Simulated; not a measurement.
## H2: geometry relaxation

The run: geometry relaxation of H2. Method and program: RKS PBE0-D4/def2-TZVP.

Figures and captions count atoms from 1; the log counts them from 0 in places.

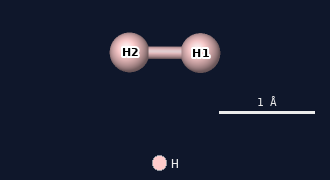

*The input geometry (ball-and-stick view, seen at a tilt; atoms are numbered from 1 in the order of the input).*

Bond lengths as drawn: H–H 0.75 Å.

Input:
```yaml
crystal:
  periodic: [false, false, false]
  atoms:
    - {symbol: H, position_ang: [-0.316155, 1.203481, 2.831808]}
    - {symbol: H, position_ang: [-0.191667, 0.599091, 2.411315]}
basis:
  gaussian: {orbitals: def2-TZVP}
hamiltonian: {xc: pbe0, dispersion: d4}
relax: {f_tol: 0.005, max_steps: 200}
```

Run as:
```bash
dft run in.yaml --threads 8 --pin off --events-out ev --progress --plain --max-ram 19148MiB
```

What the program printed:
```
Functional definition: PBE0
  name "PBE0"
  cite "Adamo & Barone, J. Chem. Phys. 110, 6158 (1999) doi:10.1063/1.478522"
  cite "Perdew, Burke & Ernzerhof, Phys. Rev. Lett. 77, 3865 (1996) doi:10.1103/PhysRevLett.77.3865"
  parent pbe
  parameter a = 0.25
  parameter kappa = 0.804
  parameter beta = 0.06672455060314922
  exchange = (1 - a)*pbe_x(kappa = kappa, mu = beta*pi^2/3) + a*exact_x
  correlation = pbe_c(beta = beta)
88 factors; their error is unknown
mean field evaluation 1: about -31.7044 eV, gradient 5.0e0 eV
mean field evaluation 2: about -31.7888 eV, gradient 7.4e-1 eV
mean field evaluation 4: about -31.7886 eV, gradient 6.0e-2 eV
mean field evaluation 8: about -31.7886 eV, gradient 1.7e-5 eV
mean field -31.78864587 eV, -1.1682111887 hartree, gradient 1.7e-5 eV, S^2 0.000000; 0 other end points of the search recorded, 0 dependent functions left out
the calculation of the forces begins
reference -31.78866174 eV, -1.1682117718 hartree; 1, 1 occupied and 11, 11 virtual orbitals, 88 factors
relax step   1: F+E_penalty+E_count = -31.79025262 eV  Δ(F+E_penalty+E_count) = +0.000e0 eV  max|allowed force component| = 1.776e-2 eV/Å  Δτ_max = 0.0000 Å  (15 SCF iters, accepted)
these checks for a lower state are left out or cut short: starts, cluster_reference, orbital_swaps, neighbouring_geometries, increment
88 factors; their error is unknown
mean field -31.78865275 eV, -1.1682114414 hartree, gradient 2.5e-5 eV, S^2 0.000000; 0 other end points of the search recorded, 0 dependent functions left out
the calculation of the forces begins
reference -31.78866861 eV, -1.1682120244 hartree; 1, 1 occupied and 11, 11 virtual orbitals, 88 factors
relax step   2: F+E_penalty+E_count = -31.79025929 eV  Δ(F+E_penalty+E_count) = -6.677e-6 eV  max|allowed force component| = 4.521e-4 eV/Å  Δτ_max = 0.0003 Å  (11 SCF iters, accepted)
88 factors; their error is unknown
mean field evaluation 16: about -31.7887 eV, gradient 2.5e-5 eV
mean field -31.78865275 eV, -1.1682114414 hartree, gradient 2.5e-5 eV, S^2 0.000000; 1 other end points of the search recorded, 0 dependent functions left out
the calculation of the forces begins
reference -31.78866861 eV, -1.1682120244 hartree; 1, 1 occupied and 11, 11 virtual orbitals, 88 factors
Total energy: -31.79027516 eV, -1.1682710638 hartree
Atom 0 at    -0.316106     1.203241     2.831641 Å, force     0.000093    -0.000452    -0.000315 eV/Å
Atom 1 at    -0.191716     0.599331     2.411482 Å, force    -0.000093     0.000452     0.000315 eV/Å
Dipole moment:    -0.000000     0.000000     0.000000 e Å
```

Trajectory as extended XYZ (Å, eV, eV/Å), 2 frames, from step=1 to step=2:
```
2
Properties=species:S:1:pos:R:3:forces:R:3 step=1 energy=-31.79025
H    -0.3162    1.2035    2.8318    0.0037  -0.0178  -0.0124
H    -0.1917    0.5991    2.4113   -0.0037   0.0178   0.0124
2
Properties=species:S:1:pos:R:3:forces:R:3 step=2 energy=-31.79026
H    -0.3161    1.2032    2.8316    0.0001  -0.0005  -0.0003
H    -0.1917    0.5993    2.4115   -0.0001   0.0005   0.0003
```

Results in brief:

```tsv
quantity	value
outcome	converged
total energy	−31.7903 eV
mean-field energy	−31.7887 eV
dispersion energy	−0.0016 eV
SCF solution under orbital rotations	stable
largest force (length of the vector) at the end	0.001 eV/Å
dipole moment	0.00 D
hardware	8 threads of AMD EPYC, 23 GiB of memory available, shared host
peak memory	0.53 GiB
```

Run time: the PBE0-D4/def2-TZVP relaxation behind this (2 atoms in its input) needed 0.15 s (wall time) on 8 threads of AMD EPYC 7B13. The machine was shared with other jobs. The program was a development build.
